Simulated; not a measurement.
# Magnetocrystalline anisotropy of LaCo2P2

Spin–orbit coupling ties the moments of LaCo2P2 to the lattice. Along which direction, and how strongly?

Calculated with an electronic-structure code; LDA; plane-wave spin-polarised DFT, collinear, default PAW files, self-consistent single point.

In doubt: warnings of the run leave room for a lower electronic state (in some of the runs), so energies may not be the lowest and differences between runs may mislead.

## (1) Starting point

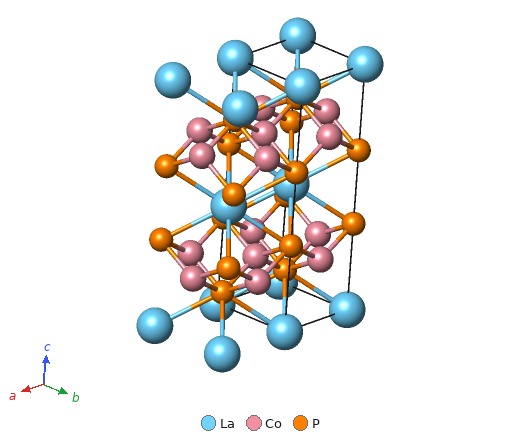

The cell as given, from a free direction (lanthanum blue, cobalt pink, phosphorus orange). 2×1×1 cells are drawn. This picture shows the conventional cell, with its axes. Some periodic images of atoms are drawn too.

As a file:

```cif
data_structure
_symmetry_space_group_name_H-M 'P 1'
_symmetry_Int_Tables_number 1
_cell_length_a 6.1277
_cell_length_b 6.1277
_cell_length_c 6.1277
_cell_angle_alpha 143.870
_cell_angle_beta 143.870
_cell_angle_gamma 52.022
_cell_volume 79.54
loop_
_atom_site_label
_atom_site_type_symbol
_atom_site_fract_x
_atom_site_fract_y
_atom_site_fract_z
_atom_site_occupancy
La1 La 0.00000 0.00000 0.00000 1
Co2 Co 0.75000 0.25000 0.50000 1
Co3 Co 0.25000 0.75000 0.50000 1
P4 P 0.35035 0.35035 0.00000 1
P5 P 0.64965 0.64965 0.00000 1
```

## (2) The magnetic state

The anisotropy is taken about the ferromagnetic state from the start «ferro ++», the lowest with moments of 4 typed orders that finished; other orders were not tried. Wavevectors q are in fractions of the reciprocal vectors of the smallest cell of the crystal, not of the conventional one.

Contents of input.yaml:

```yaml
crystal:
  lattice:
    - [-1.9001893235, 1.9001893235, 5.5070500327]
    - [1.9001893235, -1.9001893235, 5.5070500327]
    - [1.9001893235, 1.9001893235, -5.5070500327]
  atoms:
    - { symbol: La, position: [0.0, 0.0, 0.0] }
    - { symbol: Co, position: [0.75, 0.25, 0.5], spin: 2.0 }
    - { symbol: Co, position: [0.25, 0.75, 0.5], spin: 2.0 }
    - { symbol: P, position: [0.35034909, 0.35034909, 0.0] }
    - { symbol: P, position: [0.64965091, 0.64965091, 0.0] }
magnetization:
  spin_polarized: true
kpoints:
  mp_grid: { grid: [14, 14, 14] }
hamiltonian:
  xc: lda
scf:
  occupations: { method: fermi_dirac, width: 0.1 }
  lower_state_search: "off"
checkpoint:
  write: ground.run
  compress: false
  write_wavefunctions: false
  write_every: 100000
```

Command:

```console
dft run input.yaml --threads 4 --pin off --max-ram 8192MiB --backend cpu --events-out ev --progress --plain --runs-dir out
```

Numbers of over 12 decimals in the logs are rounded to 6 here.

What it wrote:

```text
basis.fft_grid_basis auto: the FFT boxes are laid along the combinations [[1, 0, 1], [0, 1, 1], [0, 0, 1]] of the cell's own vectors, 3.800, 3.800 and 6.128 Å long. The dense box has 27×27×45 points. Along the cell's own vectors, as sized, it would have 45×45×45, 2.78 times as many. Of the 16 symmetry operations that the crystal satisfies within crystal.symmetry.tolerance (time reversal apart; of a slab, those that k [...]
Engine: dft, aarch64-unknown-linux-gnu
Pseudopotentials: kind: paw
Pseudopotential: La, paw, valence charge 11, recommended cutoff 420 eV (normal), La.paw
Pseudopotential: Co, paw, valence charge 17, recommended cutoff 420 eV (normal), Co.paw
Pseudopotential: P, paw, valence charge 5, recommended cutoff 420 eV (normal), P.paw
Functional definition: SPW92
  exchange = slater_x
  correlation = pw_c
Crystal: 5 atoms, lattice volume = 79.538 Å³
Basis set: ecut = 420 eV, 1567 PW (Γ), FFT grids on a1+a3, a2+a3, a3
Bands: 36, of which v1, the nominal top of the filled ones, is band 28 counted from 1 (27 counted from 0)
Symmetry: 16 space group operations
Space group: I4/mmm (ITA 139), of the structure as read, at distance tolerance 4.3e-5 Å
Magnetic group: BNS 139.531 (UNI 1191), of the structure as read, at distance tolerance 4.3e-5 Å
k-points: 244 of 2744
Non-local potential: La, projectors of the file, l = 0: 3, l = 1: 2, l = 2: 2, l = 3: 3
Non-local potential: Co, projectors of the file, l = 0: 3, l = 1: 2, l = 2: 3, l = 3: 1
Non-local potential: P, projectors of the file, l = 0: 2, l = 1: 2, l = 2: 2
PAW form: soft (Blöchl's): semilocal exchange-correlation on the pseudo side does not see the compensation charge
PAW frozen core: La, regenerated for the run's functional, and the local potential with it (the file was generated under x = pbe(κ = 0.804, μ = 0.219515), c = pbe(β = 0.066725))
PAW frozen core: Co, regenerated for the run's functional, and the local potential with it (the file was generated under x = pbe(κ = 0.804, μ = 0.219515), c = pbe(β = 0.066725))
PAW frozen core: P, regenerated for the run's functional, and the local potential with it (the file was generated under x = pbe(κ = 0.804, μ = 0.219515), c = pbe(β = 0.066725))
PAW one-centre angular grid: La, 590 points (default); XC on 64 Gauss nodes
PAW one-centre angular grid: Co, 590 points (default); XC on 64 Gauss nodes
PAW one-centre angular grid: P, 110 points (default); XC on 64 Gauss nodes
Initial density: superposition of atomic densities (chi_scale 0.1, normalization cell, long waves kept (reshape's long-wave potential 0.01 eV rms))
Starting moments: Σ|m| = 4 μB on 2 of 5 sites
Initial wavefunctions: pseudopotential atomic-orbital guess
Functional: x = slater, c = lda
SCF iter   1: F=—  HF=-17660.624933 eV  |F-HF|=—  |Δ(HF+E_count)|=         —  Δρ=1.43e-1 (↑1.43e-1 ↓7.28e-2)  dr2=3.30e1  dr2_m=1.12e0  M=2.463 μB ∫|m|=2.902 μB  β_m=0.30  ethr=3.10e-3  ⟨swp⟩=5.4  Hψ=68768  notcnv=0
preconditioner: auto → Kerker (q_TF=auto, 2.566 Å⁻¹)  [metal: Δε(μ)=0.001 eV  Ē_g=7.145 eV  σ=0.100 eV  W_gap=0.00  n_scr=24 (ndim 8)  ℏωp=25.3 eV  f_vac=0.000  D(μ)=7.20/eV (n_scr^D=86)]
spin=Collinear: Kerker preconditioning applied to the charge; magnetization (m = ρ↑ − ρ↓) channel mixes plain (no charge-response kernel on spin).
SCF iter   2: F=—  HF=-17659.947890 eV  |F-HF|=—  |Δ(HF+E_count)|=   6.77e-1  Δρ=1.33e-1 (↑2.19e-2 ↓1.33e-1)  dr2=1.25e1  dr2_m=2.83e0  M=1.681 μB ∫|m|=1.809 μB  β_m=0.30  ethr=3.10e-3  ⟨swp⟩=3.9  Hψ=47701  notcnv=0  defer=2
SCF iter   3: F=—  HF=-17658.911904 eV  |F-HF|=—  |Δ(HF+E_count)|=    1.04e0  Δρ=4.38e-2 (↑3.84e-2 ↓4.38e-2)  dr2=2.25e-1  dr2_m=1.17e0  M=1.682 μB ∫|m|=1.899 μB  β_m=0.30  ethr=3.10e-3  ⟨swp⟩=3.3  Hψ=36741  notcnv=0  defer=320
SCF iter   4: F=—  HF=-17658.981264 eV  |F-HF|=—  |Δ(HF+E_count)|=   6.94e-2  Δρ=3.52e-2 (↑3.32e-2 ↓3.52e-2)  dr2=1.13e-1  dr2_m=8.19e-1  M=1.554 μB ∫|m|=1.759 μB  β_m=0.30  ethr=4.09e-4  ⟨swp⟩=2.6  Hψ=28831  notcnv=0  defer=26
SCF iter   5: F=—  HF=-17659.063282 eV  |F-HF|=—  |Δ(HF+E_count)|=   8.20e-2  Δρ=3.23e-2 (↑2.34e-2 ↓3.23e-2)  dr2=6.83e-2  dr2_m=5.61e-1  M=1.472 μB ∫|m|=1.648 μB  β_m=0.30  ethr=2.06e-4  ⟨swp⟩=2.8  Hψ=36640  notcnv=0  defer=23
SCF iter   6: F=—  HF=-17659.080923 eV  |F-HF|=—  |Δ(HF+E_count)|=   1.76e-2  Δρ=2.59e-2 (↑2.08e-2 ↓2.59e-2)  dr2=2.41e-2  dr2_m=3.95e-1  M=1.381 μB ∫|m|=1.548 μB  β_m=0.30  ethr=1.24e-4  ⟨swp⟩=2.1  Hψ=25396  notcnv=0  defer=19
SCF iter   7: F=—  HF=-17659.101618 eV  |F-HF|=—  |Δ(HF+E_count)|=   2.07e-2  Δρ=2.29e-2 (↑2.29e-2 ↓1.62e-2)  dr2=3.10e-2  dr2_m=2.77e-1  M=1.303 μB ∫|m|=1.469 μB  β_m=0.30  ethr=4.38e-5  ⟨swp⟩=2.1  Hψ=29084  notcnv=0  defer=13
SCF iter   8: F=—  HF=-17659.120217 eV  |F-HF|=—  |Δ(HF+E_count)|=   1.86e-2  Δρ=1.89e-2 (↑1.89e-2 ↓1.42e-2)  dr2=1.55e-2  dr2_m=1.99e-1  M=1.241 μB ∫|m|=1.394 μB  β_m=0.30  ethr=4.38e-5  ⟨swp⟩=1.5  Hψ=20914  notcnv=0  defer=11
Mixer restart at iter 8: flushing history
spin-set hold released at iteration 8 (site moments contracting): the magnetisation degrees of freedom join the quasi-Newton model from the next iteration; the mixer history was flushed
SCF iter   9: F=—  HF=-17659.131989 eV  |F-HF|=—  |Δ(HF+E_count)|=   1.18e-2  Δρ=1.41e-2 (↑1.41e-2 ↓1.39e-2)  dr2=4.10e-4  dr2_m=1.43e-1  M=1.191 μB ∫|m|=1.330 μB  β_m=0.54  ethr=2.82e-5  ⟨swp⟩=1.5  Hψ=20867  notcnv=0  defer=5
SCF iter  10: F=—  HF=-17659.201925 eV  |F-HF|=—  |Δ(HF+E_count)|=   6.99e-2  Δρ=2.15e-2 (↑2.15e-2 ↓8.23e-3)  dr2=5.45e-1  dr2_m=3.32e-2  M=0.979 μB ∫|m|=1.093 μB  β_m=0.65  ethr=7.46e-7  ⟨swp⟩=3.6  Hψ=53027  notcnv=0
SCF iter  11: F=—  HF=-17659.166105 eV  |F-HF|=—  |Δ(HF+E_count)|=   3.58e-2  Δρ=6.02e-3 (↑2.77e-3 ↓6.02e-3)  dr2=4.67e-2  dr2_m=2.55e-3  M=0.856 μB ∫|m|=0.920 μB  β_m=0.82  ethr=7.46e-7  ⟨swp⟩=3.7  Hψ=54432  notcnv=0
SCF iter  12: F=—  HF=-17659.165924 eV  |F-HF|=—  |Δ(HF+E_count)|=   1.81e-4  Δρ=3.76e-3 (↑2.08e-3 ↓3.76e-3)  dr2=2.16e-2  dr2_m=6.82e-4  M=0.807 μB ∫|m|=0.862 μB  β_m=0.91  ethr=7.46e-7  ⟨swp⟩=2.0  Hψ=32456  notcnv=0
SCF iter  13: F=—  HF=-17659.164708 eV  |F-HF|=—  |Δ(HF+E_count)|=   1.22e-3  Δρ=8.78e-4 (↑8.78e-4 ↓3.77e-4)  dr2=8.73e-4  dr2_m=8.85e-5  M=0.763 μB ∫|m|=0.814 μB  β_m=0.96  ethr=7.46e-7  ⟨swp⟩=2.7  Hψ=33747  notcnv=0
SCF iter  14: F=—  HF=-17659.164758 eV  |F-HF|=—  |Δ(HF+E_count)|=   4.93e-5  Δρ=6.83e-4 (↑6.83e-4 ↓3.40e-4)  dr2=6.64e-4  dr2_m=2.40e-5  M=0.748 μB ∫|m|=0.797 μB  β_m=0.86  ethr=7.46e-7  ⟨swp⟩=1.7  Hψ=18990  notcnv=0
SCF iter  15: F=—  HF=-17659.164718 eV  |F-HF|=—  |Δ(HF+E_count)|=   4.02e-5  Δρ=1.57e-4 (↑4.96e-5 ↓1.57e-4)  dr2=7.44e-6  dr2_m=7.48e-6  M=0.737 μB ∫|m|=0.786 μB  β_m=0.93  ethr=7.46e-7  ⟨swp⟩=2.0  Hψ=22526  notcnv=0
SCF iter  16: F=—  HF=-17659.164726 eV  |F-HF|=—  |Δ(HF+E_count)|=   8.41e-6  Δρ=7.28e-5 (↑1.81e-5 ↓7.28e-5)  dr2=2.26e-6  dr2_m=1.42e-6  M=0.732 μB ∫|m|=0.780 μB  β_m=0.96  ethr=1.35e-8  ⟨swp⟩=2.0  Hψ=29881  notcnv=0
iter 17 did not close the SCF: its close was put off for a magnetic moment that had not settled (scf_convergence_deferred on its scf_iter line)
SCF iter  17: F=-17659.164727 eV  HF=-17659.164727 eV  |F-HF|=4.67e-8  |Δ(HF+E_count)|=   8.28e-7  Δρ=9.33e-6 (↑2.94e-6 ↓9.33e-6)  dr2=5.71e-8  dr2_m=2.37e-8  M=0.728 μB ∫|m|=0.775 μB  β_m=0.98  ethr=1.82e-10  ⟨swp⟩=2.7  Hψ=54658  notcnv=0
SCF iter  18: F=-17659.164727 eV  HF=-17659.164727 eV  |F-HF|=7.26e-9  |Δ(HF+E_count)|=   1.38e-8  Δρ=2.29e-6 (↑2.29e-6 ↓9.25e-7)  dr2=8.26e-9  dr2_m=4.48e-10  M=0.727 μB ∫|m|=0.775 μB  ethr=1.04e-10  ⟨swp⟩=1.4  Hψ=44559  notcnv=0
SCF 1 converged in 18 iterations: F = -17659.164727 eV  dr2 = 8.26e-9
[...]
SCF converged after 18 iterations
Magnetization: 0.7273 μB (27.8636 up, 27.1364 down)
Absolute magnetization: 0.7758 μB (∫|ρ↑−ρ↓|, with the PAW one-centre terms)
Spin contamination: 0.0260 ħ² per cell (⟨S²⟩ above its minimum at these occupations)
Per-site moments (μB) at R_I (Å): [(0.0097995, 1.300405), (0.341427, 0.906779), (0.341427, 0.906779), (0.00521101, 0.906779), (0.00521101, 0.906779)]
Free energy (F): -17659.164727 eV
Harris-Foulkes:  -17659.164727 eV  (|F-HF|=7.26e-9)
Internal energy: -17659.020988 eV  (E = F + TS)
E sigma→0 (E₀):  -17659.092857 eV
Entropy (-TS):   -0.143739 eV (-28.748 meV/atom)
Fermi energy:    14.096789 eV
--- Per-component energies (eV) ---
  E_band       = -582.335173
  E_kinetic    = 1254.212925
  E_local      = -9162.315664  (includes V_loc(G=0)·N_el)
  E_nonlocal   = 1092.210792
  E_hartree    = 3994.281044
  E_xc         = -581.161790
  E_vxc        = -685.265974  (∫ρ·V_xc dr)
  E_paw        = -9233.303387  (= ΣΔE_a)
  E_vpaw       = -1069.728925  (= ΣTr[D̂ρ^β])
  E_aug_tail   = 0.000094  (compensation charges beyond the density's cutoff)
  E_ewald      = -5024.338922
  E_core_change = 1.393921  (= ΣΔE_core)
  E_smearing   = -0.143739  (= −TS)
  E_closure    = -0.000000  (closes the sum)
  Σ components = -17659.164727   (vs F -17659.164727, Δ=0.00e0)
```

Elapsed: 39 s, on 4 threads of Arm Neoverse V1, shared host; peak memory 1.1 GiB; 2.5 min of CPU time.

Site moment by atom:

| atom | site moment (μB) |
| --- | --- |
| La1 | 0.010 |
| Co2 | 0.341 |
| Co3 | 0.341 |
| P4 | 0.005 |
| P5 | 0.005 |

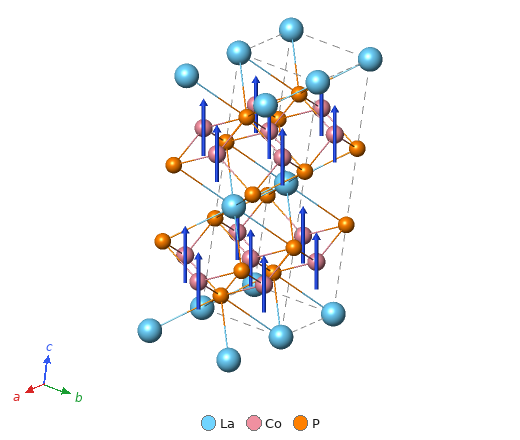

Site moment as arrows, the longest 0.341 μB. Up and down stand for the sign. Arrows give size and sign along the axis of quantisation, drawn up and down the page. 2×1×1 conventional cells are drawn. Some periodic images of atoms are drawn too.

## (3) Anisotropy on a 16×16×16 mesh

Without spin–orbit coupling the computed energy does not depend on the moments' direction. This run adds it in second variation and turns the moments along several directions.

input.yaml, the sections that differ from step 2:

```yaml
crystal:
  lattice:
    - [-1.9001893235, 1.9001893235, 5.5070500327]
    - [1.9001893235, -1.9001893235, 5.5070500327]
    - [1.9001893235, 1.9001893235, -5.5070500327]
  atoms:
    - { symbol: La, position: [0.0, 0.0, 0.0] }
    - { symbol: Co, position: [0.75, 0.25, 0.5], spin: 0.3 }
    - { symbol: Co, position: [0.25, 0.75, 0.5], spin: 0.3 }
    - { symbol: P, position: [0.35034909, 0.35034909, 0.0] }
    - { symbol: P, position: [0.64965091, 0.64965091, 0.0] }
output:
  eigenstates:
    nscf_kmesh: { grid: [16, 16, 16] }
    top_band: c56
    magnetocrystalline_anisotropy: {}
checkpoint:
  read: ground.run
# magnetization, kpoints, hamiltonian, scf: as in step 2
```

What it wrote:

```text
Warning: checkpoint.read: spin seed differs: saved …, current …; the loaded state replaces the seed-built initial guess (but the starting_ns of a DFT+U solve that opens without the state's occupation matrices), so the run may converge into the producing seed's basin, or, where the symmetry group that follows from this deck's starting moments and starting_ns does not hold the saved magnetisation, lose that magnetisation at its first build. Where atoms have moved since the state was saved, this difference can also decide whether moments are moved with them. A self-consistent run of this deck without the state starts from its starting moments and, under a DFT+U term, its starting_ns
[...]
Crystal: 5 atoms, lattice volume = 79.538 Å³
Basis set: ecut = 420 eV, 1567 PW (Γ), FFT grids on a1+a3, a2+a3, a3
Bands: 34, of which v1, the nominal top of the filled ones, is band 28 counted from 1 (27 counted from 0)
Symmetry: 16 space group operations
[...]
k-points: 244 of 2744
[...]
Stability of the state it starts from, as read at its close in the collinear treatment: not read negative (Ritz values of 1 − χ₀K, real part plus size of imaginary part, from 0.30 to 0.32, by its mixing steps under the symmetry group of the SCF that read it); its run was given moments
Starting moments: Σ|m| = 0.6 μB on 2 of 5 sites; this step starts from the density that it was given
[...]
iter 1 solved again at ethr=4.92e-7 eV; its pass at ethr=3.10e-3 eV (dr2=2.70e-4 eV) is discarded
SCF iter   1: F=—  HF=-17659.164729 eV  |F-HF|=—  |Δ(HF+E_count)|=         —  Δρ=3.31e-6 (↑3.31e-6 ↓2.15e-6)  dr2=2.00e-8  dr2_m=3.55e-10  M=0.727 μB ∫|m|=0.775 μB  β_m=0.30  ethr=4.92e-7  ⟨swp⟩=3.9  Hψ=122771  notcnv=0
eigensolver tolerance schedule: the retry pair's looser diagonalisation over-reported the residual by 13540.20 of it (diagonalisation noise at an unbounded share of the residual, at the tolerance the schedule requests for it); recorded, not acted on — ethr = c·dr2/N_el stays at c = 1.0e-1
[...]
SCF iter   2: F=—  HF=-17659.164727 eV  |F-HF|=—  |Δ(HF+E_count)|=   1.85e-6  Δρ=3.93e-6 (↑2.36e-6 ↓3.93e-6)  dr2=2.32e-8  dr2_m=5.10e-10  M=0.727 μB ∫|m|=0.775 μB  β_m=0.30  ethr=3.63e-11  ⟨swp⟩=9.6  Hψ=74168  notcnv=0
SCF iter   3: F=-17659.164727 eV  HF=-17659.164727 eV  |F-HF|=6.51e-10  |Δ(HF+E_count)|=   1.82e-9  Δρ=1.22e-6 (↑5.01e-7 ↓1.22e-6)  dr2=1.01e-9  dr2_m=3.98e-10  M=0.727 μB ∫|m|=0.775 μB  ethr=3.63e-11  ⟨swp⟩=1.0  Hψ=39282  notcnv=0
SCF 1 converged in 3 iterations: F = -17659.164727 eV  dr2 = 1.01e-9
[...]
NSCF: frozen V_eff on 349 k-points
Magnetocrystalline anisotropy: 0 of 349 k-points coupled
Magnetocrystalline anisotropy: 64 of 349 k-points coupled
[...]
Magnetocrystalline anisotropy: 349 of 349 k-points coupled
SCF converged after 3 iterations
Magnetization: 0.7273 μB (27.8636 up, 27.1364 down)
Absolute magnetization: 0.7758 μB (∫|ρ↑−ρ↓|, with the PAW one-centre terms)
[...]
Per-site moments (μB) at R_I (Å): [(0.00979934, 1.300405), (0.341430, 0.906779), (0.341430, 0.906779), (0.00521123, 0.906779), (0.00521123, 0.906779)]
Free energy (F): -17659.164727 eV
[...]
Internal energy: -17659.020989 eV  (E = F + TS)
E sigma→0 (E₀):  -17659.092858 eV
Entropy (-TS):   -0.143738 eV (-28.748 meV/atom)
Fermi energy:    14.096806 eV
[...]
--- Band table (eV; the first three rows and the last of 488) ---
  k-point 0 ↑: bands = [... 24 lower, 12.9986, 12.9986, 13.3539, 13.4872, 15.5535, 15.5535, 15.9390, 16.0623, ... 2 higher]
  k-point 1 ↑: bands = [... 24 lower, 12.8955, 12.9257, 13.4258, 13.5802, 15.2246, 15.6166, 16.0255, 16.0992, ... 2 higher]
  k-point 2 ↑: bands = [... 24 lower, 12.7086, 12.7419, 13.6060, 13.7062, 14.6076, 15.7738, 16.1514, 16.1979, ... 2 higher]
  k-point 243 ↓: bands = [... 24 lower, 13.5275, 13.5275, 14.0391, 14.2631, 14.5648, 15.7256, 16.1405, 16.1405, ... 2 higher]
```

Elapsed: 97 s, on 4 threads; peak memory 2.3 GiB; 6.3 min of CPU time.

Read from the output:

```yaml
free_energy: -17659.1647 eV
magnetization: 0.7273 μB
symmetry_operations: 16
final_state: ferromagnetic
kernel_scale: 1.017
goldstone_residual: 0.02165
uniaxial_constants_k1_k2: -0.04846, 1.57e-5 meV
k1_k2_by_tetrahedra: -0.06721, 0.001781 meV
```

(Continued in part 2 of 2.)

[Logs and program files are shortened in this print: banners, set-up blocks, solver, clock and traceback lines can be left out without a mark of their own.]

[Logs are printed without paths, hosts, clocks, repeated set-up lines and the standing remarks that a program may print on its own settings, such as how far it seeks lower states.]

[Hosts, paths, dates, database ids (printed as entryN), source tags and the programs' standing remarks are cut or masked in the printed files.]

[Where a cell is said to come from a database of computed structures, the database is the Materials Project.]
